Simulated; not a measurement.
**Single-point calculation, with input and output: ZrO2**

System: ZrO2 (Pca2₁, 12 atoms in the cell).
Method: DFT PBE, scalar-relativistic, plane waves, PAW, PAW set soft_1, no spin polarisation.

The structure derives from an entry of the Crystallography Open Database. Figures and captions count atoms from 1; the log counts them from 0 in places.

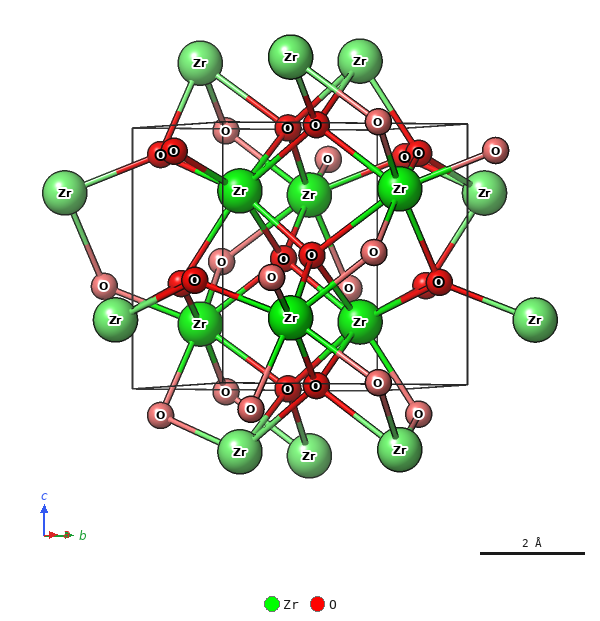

Figure 1. The structure (ball-and-stick view of the cell of the calculation, seen at an oblique angle; neighbours outside the cell are drawn fainter). Near neighbours in the crystal (not all of them lie inside the picture): Zr has 7 O at 2.01 to 2.26 Å; O has 3 Zr at 2.01 to 2.14 Å; O has 4 Zr at 2.10 to 2.26 Å.

Input file
```yaml
crystal:
  lattice:
    - [5.2282654622, 0.0, 0.0]
    - [0.0, 5.0058864118, 0.0]
    - [0.0, 0.0, 5.035285083]
  atoms:
    - { symbol: Zr, position: [0.969524211, 0.734337375, 0.7499957193] }
    - { symbol: Zr, position: [0.030475789, 0.265662625, 0.2499957193] }
    - { symbol: Zr, position: [0.469524211, 0.265662625, 0.7499957193] }
    - { symbol: Zr, position: [0.530475789, 0.734337375, 0.2499957193] }
    - { symbol: O, position: [0.6356908384, 0.9352386864, 0.8956550838] }
    - { symbol: O, position: [0.3643091616, 0.0647613136, 0.3956550838] }
    - { symbol: O, position: [0.1356908384, 0.0647613136, 0.8956550838] }
    - { symbol: O, position: [0.8643091616, 0.9352386864, 0.3956550838] }
    - { symbol: O, position: [0.7744214144, 0.4656128664, 0.9983491968] }
    - { symbol: O, position: [0.2255785856, 0.5343871336, 0.4983491968] }
    - { symbol: O, position: [0.2744214144, 0.5343871336, 0.9983491968] }
    - { symbol: O, position: [0.7255785856, 0.4656128664, 0.4983491968] }
basis:
  ecutwfc: 520.0
kpoints:
  mp_grid: { grid: [6, 6, 6] }
hamiltonian:
  xc: pbe
  pseudopotentials: { kind: paw, paw: { folder: soft_1 } }
scf:
  occupations: { method: gaussian, width: 0.05 }
output:
  forces: true
  stress: true
  eigenvalues: true
  write_density: true
  write_potential: true
  elf: true
  volumetric_format: npy
```

Command:
```bash
dft run input.yaml --threads 4 --pin off --max-ram 8192MiB --backend cpu --events-out ev --progress --plain --runs-dir out
```

Output
```
Engine: dft, aarch64-unknown-linux-gnu
Pseudopotentials: kind: paw
Pseudopotential: Zr, paw, valence charge 12, recommended cutoff 420 eV (normal), [file]
Pseudopotential: O, paw, valence charge 6, recommended cutoff 420 eV (normal), [file]
Functional definition: PBE
  parameter kappa = 0.804
  parameter beta = 0.06672455060314922
  exchange = pbe_x(kappa = kappa, mu = beta*pi^2/3)
  correlation = pbe_c(beta = beta)
Crystal: 12 atoms, lattice volume = 131.784 Å³
Basis set: ecut = 520 eV, 3555 PW (Γ), exchange–correlation on 80×80×80 points (8 copies of the dense FFT grid, shifted against one another)
Bands: 60, of which v1, the nominal top of the filled ones, is band 48 counted from 1 (47 counted from 0)
Symmetry: 4 space group operations
Space group: Pca21 (ITA 29), of the structure as read, at distance tolerance 5.1e-5 Å
k-points: 64 of 216 (time reversal used)
Non-local potential: Zr, projectors of the file, l = 0: 3, l = 1: 2, l = 2: 2, l = 3: 1
Non-local potential: O, projectors of the file, l = 0: 2, l = 1: 2, l = 2: 1
PAW form: soft (Blöchl's): semilocal exchange-correlation on the pseudo side does not see the compensation charge
PAW one-centre angular grid: Zr, 590 points (default); XC on 64 Gauss nodes
PAW one-centre angular grid: O, 110 points (default); XC on 64 Gauss nodes
Initial density: superposition of atomic densities (chi_scale 0.1, normalization cell, long waves kept (reshape's long-wave potential 0.01 eV rms))
Initial wavefunctions: pseudopotential atomic-orbital guess
Functional: x = pbe(κ = 0.804, μ = 0.2195149727645171), c = pbe(β = 0.06672455060314922)
SCF iter   1: F=—  HF=-21296.179257 eV  |F-HF|=—  |Δ(HF+E_count)|=         —  Δρ=6.21e-2  dr2=4.72e0  ethr=3.10e-3  ⟨swp⟩=6.2  Hψ=14650  notcnv=0
preconditioner: auto → Resta (q_TF=auto, 2.588 Å⁻¹)  ε∞=4.2  [insulator: Δε(μ)=4.200 eV  Ē_g=17.066 eV  σ=0.050 eV  W_gap=1.00  n_scr=32 (ndim 8)  ℏωp=30.3 eV  f_vac=0.000  D(μ)=0.00/eV (n_scr^D=0)  ε∞_Penn≈4.2]
SCF iter   2: F=—  HF=-21295.711450 eV  |F-HF|=—  |Δ(HF+E_count)|=   4.68e-1  Δρ=3.46e-2  dr2=1.15e0  ethr=3.10e-3  ⟨swp⟩=2.0  Hψ=6426  notcnv=0  defer=329
SCF iter   3: F=—  HF=-21295.706559 eV  |F-HF|=—  |Δ(HF+E_count)|=   4.89e-3  Δρ=1.48e-2  dr2=3.35e-1  ethr=1.20e-3  ⟨swp⟩=2.0  Hψ=5443  notcnv=0  defer=329
SCF iter   4: F=—  HF=-21295.691130 eV  |F-HF|=—  |Δ(HF+E_count)|=   1.54e-2  Δρ=3.33e-3  dr2=1.07e-2  ethr=3.49e-4  ⟨swp⟩=2.0  Hψ=6096  notcnv=0  defer=329
SCF iter   5: F=—  HF=-21295.701389 eV  |F-HF|=—  |Δ(HF+E_count)|=   1.03e-2  Δρ=1.15e-3  dr2=1.45e-3  ethr=1.11e-5  ⟨swp⟩=2.0  Hψ=5478  notcnv=0  defer=329
SCF iter   6: F=—  HF=-21295.701521 eV  |F-HF|=—  |Δ(HF+E_count)|=   1.32e-4  Δρ=5.11e-4  dr2=2.82e-4  ethr=1.51e-6  ⟨swp⟩=2.0  Hψ=5630  notcnv=0  defer=329
SCF iter   7: F=—  HF=-21295.701637 eV  |F-HF|=—  |Δ(HF+E_count)|=   1.16e-4  Δρ=1.26e-4  dr2=1.70e-5  ethr=2.94e-7  ⟨swp⟩=2.0  Hψ=5135  notcnv=0  defer=329
SCF iter   8: F=—  HF=-21295.701657 eV  |F-HF|=—  |Δ(HF+E_count)|=   2.00e-5  Δρ=2.31e-5  dr2=6.18e-7  ethr=1.77e-8  ⟨swp⟩=2.1  Hψ=5772  notcnv=0  defer=329
SCF iter   9: F=-21295.701658 eV  HF=-21295.701658 eV  |F-HF|=1.42e-8  |Δ(HF+E_count)|=   8.39e-7  Δρ=3.25e-6  dr2=1.31e-8  ethr=1.04e-10  ⟨swp⟩=17.2  Hψ=29352  notcnv=0
SCF 1 converged in 9 iterations: F = -21295.701658 eV  dr2 = 1.31e-8
  greatest PAW one-centre occupation: 0.997 electrons in one spin orbital (limit 2), on the Zr atom at site 3 (counted from 0), in its partial waves of l = 0
SCF converged after 9 iterations
Free energy (F): -21295.701658 eV
Harris-Foulkes:  -21295.701658 eV  (|F-HF|=1.42e-8)
Internal energy: -21295.701658 eV  (E = F + TS)
E sigma→0 (E₀):  -21295.701658 eV
Fermi energy:    13.628157 eV
--- Per-component energies (eV) ---
  E_band       = -259.947294
  E_kinetic    = 2636.053191
  E_local      = -4543.897664  (includes V_loc(G=0)·N_el)
  E_nonlocal   = 708.393377
  E_hartree    = 1570.630283
  E_xc         = -1203.476031
  E_vxc        = -1477.823037  (∫ρ·V_xc dr)
  E_paw        = -13157.123062  (= ΣΔE_a)
  E_vpaw       = -723.934767  (= ΣTr[D̂ρ^β])
  E_aug_tail   = 0.001668  (compensation charges beyond the density's cutoff)
  E_ewald      = -7306.283420
  E_smearing   = -0.000000  (= −TS)
  E_closure    = -0.000000  (closes the sum)
  Σ components = -21295.701658   (vs F -21295.701658, Δ=0.00e0)
--- Forces (eV/Å), atoms counted from 1 ---
  atom   1  Zr     0.10377503    -0.16192127     0.05733207
  atom   2  Zr    -0.10377503     0.16192127     0.05733207
  atom   3  Zr     0.10377503     0.16192127     0.05733207
  atom   4  Zr    -0.10377503    -0.16192127     0.05733207
  atom   5  O      0.03533771    -0.11918299    -0.01577950
  atom   6  O     -0.03533771     0.11918299    -0.01577950
  atom   7  O      0.03533771     0.11918299    -0.01577950
  atom   8  O     -0.03533771    -0.11918299    -0.01577950
  atom   9  O     -0.16906135    -0.15329772    -0.04156253
  atom  10  O      0.16906135     0.15329772    -0.04156253
  atom  11  O     -0.16906135     0.15329772    -0.04156253
  atom  12  O      0.16906135    -0.15329772    -0.04156253
  max |Σ_I F_I| component: 3.99e-5 eV/Å
--- Stress (GPa, compression-positive) ---
       13.612063       0.000000       0.000000
        0.000000      14.885321       0.000000
        0.000000       0.000000      13.671355
  P = ⅓ Tr σ = 14.0562 GPa (140.562 kbar)
--- Band table (eV; the first three rows and the last of 64) ---
  k-point 0: bands = ["-35.7922", "-35.7214", "-35.7189", "-35.7147", "-14.5241", "-14.5194", "-14.4824", "-14.0383", "-13.9445", "-13.9035", "-13.9024", "-13.8590", "-13.8369", "-13.7039", "-13.6734", "-13.6618", "-6.2163", "-5.0430", "-4.9270", "-4.8942", "-4.1649", "-4.0577", "-4.0444", "-3.7893", "6.2680", "6.4105", "6.5514", "6.8746", "7.0876", "7.1749", "8.5866", "8.5892", "8.7257", "8.8054", "9.1372", "9.2638", "9.5821", "9.6068", "9.7133", "10.0717", "10.1326", "10.3761", "10.5172", "10.6867", "10.8176", "11.3423", "11.4850", "11.5850", "16.2133", "16.2150", "16.4780", "16.7355", "16.7465", "17.0375", "17.2914", "17.5685", "17.8478", "18.1700", "18.1908", "18.2707"]
  k-point 1: bands = ["-35.7870", "-35.7212", "-35.7200", "-35.7190", "-14.4882", "-14.4758", "-14.4587", "-14.0722", "-13.9425", "-13.9345", "-13.9205", "-13.8577", "-13.8130", "-13.7174", "-13.7164", "-13.6858", "-6.0806", "-5.0292", "-4.9024", "-4.8828", "-4.1688", "-4.1493", "-4.0485", "-3.8510", "6.4013", "6.4461", "6.6166", "6.9442", "7.1536", "7.4881", "8.3859", "8.4617", "8.5911", "8.7764", "8.9614", "9.3223", "9.3922", "9.5397", "9.6341", "10.1453", "10.2555", "10.3622", "10.5971", "10.6485", "10.7242", "11.2934", "11.4425", "11.5186", "16.0317", "16.2163", "16.4593", "16.6730", "16.8998", "17.1221", "17.2833", "17.3249", "17.9920", "18.3462", "18.3808", "18.3811"]
  k-point 2: bands = ["-35.7729", "-35.7342", "-35.7207", "-35.7195", "-14.3909", "-14.3908", "-14.3589", "-14.1715", "-14.0445", "-13.9276", "-13.9102", "-13.9080", "-13.7976", "-13.7797", "-13.7520", "-13.7170", "-5.7172", "-4.9949", "-4.9240", "-4.8867", "-4.3460", "-4.1154", "-4.0611", "-4.0189", "6.4668", "6.7155", "7.1327", "7.1427", "7.4111", "7.9051", "7.9272", "7.9798", "8.2394", "8.7419", "8.9251", "9.0562", "9.3751", "9.5233", "9.6835", "9.7469", "9.8629", "10.2516", "10.6688", "10.7860", "11.0215", "11.2747", "11.3618", "11.3982", "15.8101", "16.1310", "16.2644", "16.5208", "17.1536", "17.2355", "17.2760", "17.3362", "18.2655", "18.4495", "18.4723", "18.4852"]
  k-point 63: bands = ["-35.7367", "-35.7367", "-35.7367", "-35.7367", "-14.4871", "-14.4871", "-14.4871", "-14.4871", "-13.8004", "-13.8004", "-13.8004", "-13.8004", "-13.7379", "-13.7379", "-13.7379", "-13.7379", "-5.3064", "-5.3064", "-5.3064", "-5.3064", "-3.9661", "-3.9661", "-3.9661", "-3.9661", "7.4446", "7.4446", "7.4446", "7.4446", "7.6456", "7.6456", "7.6456", "7.6456", "8.8875", "8.8875", "8.8875", "8.8875", "9.5487", "9.5487", "9.5487", "9.5487", "10.1779", "10.1779", "10.1779", "10.1779", "10.7468", "10.7468", "10.7468", "10.7468", "15.8664", "15.8664", "15.8664", "15.8664", "16.9175", "16.9175", "16.9175", "16.9175", "17.9833", "17.9833", "17.9833", "17.9833"]
```

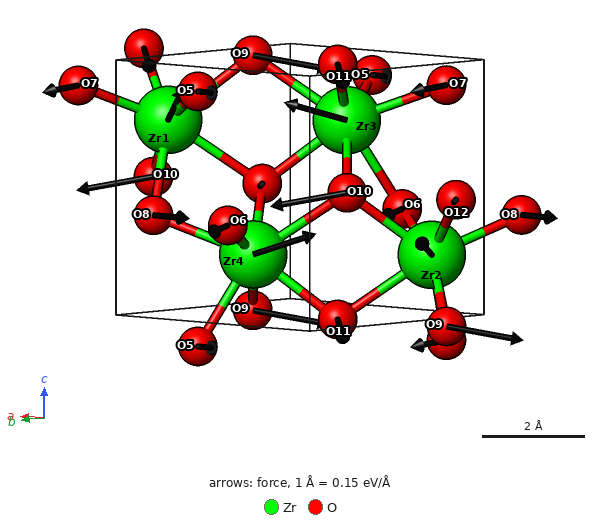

Figure 2. Forces on the atoms as black arrows (ball-and-stick view of the cell of the calculation, seen at an oblique angle; bonded neighbours outside the cell are drawn too; atoms are numbered from 1 in the order of the input). The largest act on O9, O10, O11, O12 (0.23 eV/Å); all 4 Zr atoms (0.20 eV/Å); O5, O6, O7, O8 (0.13 eV/Å). The geometry is not a stationary point of this energy.

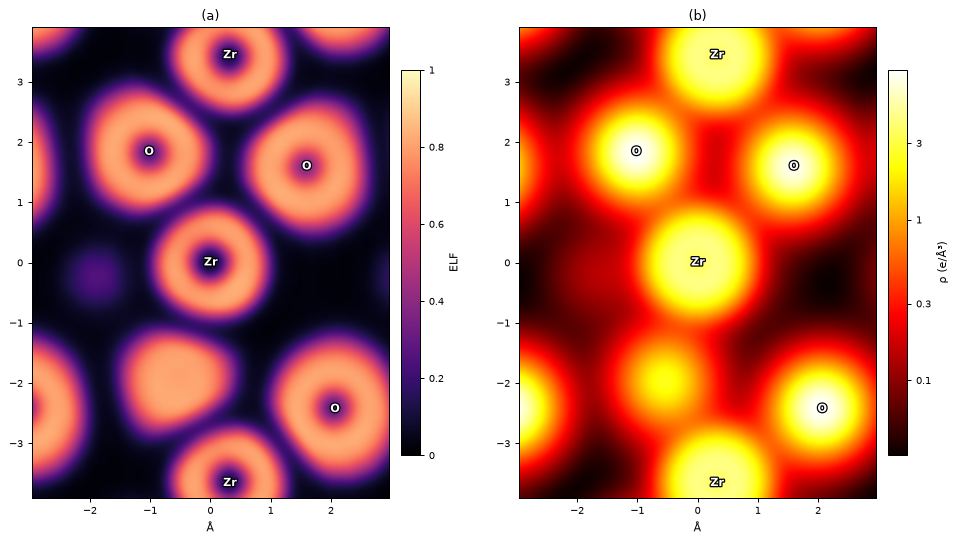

Figure 3. (a) electron localisation function; (b) valence pseudo-density on the (011̄) plane of the conventional cell. Zr–O (2.10 Å): ρ at the midpoint is about 0.68 e/Å³; the ELF peaks at about 0.80 in the valence shell of O, 0.6 Å from its nucleus, and drops to about 0.25 between the two atoms. Zr–O (2.14 Å): ρ is about 0.61 e/Å³ halfway; the ELF peaks at about 0.85 in the valence shell of O, 0.6 Å from its nucleus, and drops to about 0.20 between the two atoms. Zr–O (2.25 Å): the density is about 0.48 e/Å³ at the midpoint; the ELF peaks at about 0.85 in the valence shell of O, 0.6 Å from its nucleus, and drops to about 0.15 between the two atoms. Away from the nuclei the density in this plane falls to 0.03 e/Å³ at its lowest. The strong features right at Zr lie inside the PAW spheres (semicore, d or f shells) and say nothing about bonding. Core electrons are frozen (PAW), so the fields are smoothed inside the atomic spheres.

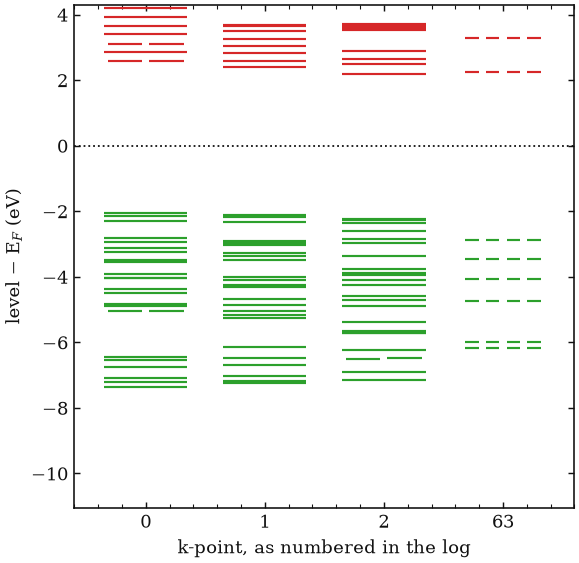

Figure 4. Kohn–Sham levels near the Fermi level (dotted) at the few k-points that the log prints; levels within 0.02 eV of each other stand side by side. Among these points the highest filled and lowest empty levels are 4.23 eV apart; the gap on the full mesh, 4.09 eV, has an edge at a point that isn't printed.

Summary

- outcome: converged
- space group (tolerance 0.01 Å): Pca2₁ (29)
- electrons treated: 96
- free energy: −21295.7017 eV
- Fermi energy: 13.628 eV
- gap on the k-point mesh: 4.09 eV
- pressure: 14.06 GPa
- largest force (length of the vector): 0.232 eV/Å
- hardware: 4 threads of Arm Neoverse N1, 98 GiB of memory available, shared host
- wall time: 43 s (CPU time 2.8 min)
- peak memory: 0.8 GiB

Remarks

The cell is under a pressure of 14.1 GPa at this level, so it is not at its equilibrium volume.
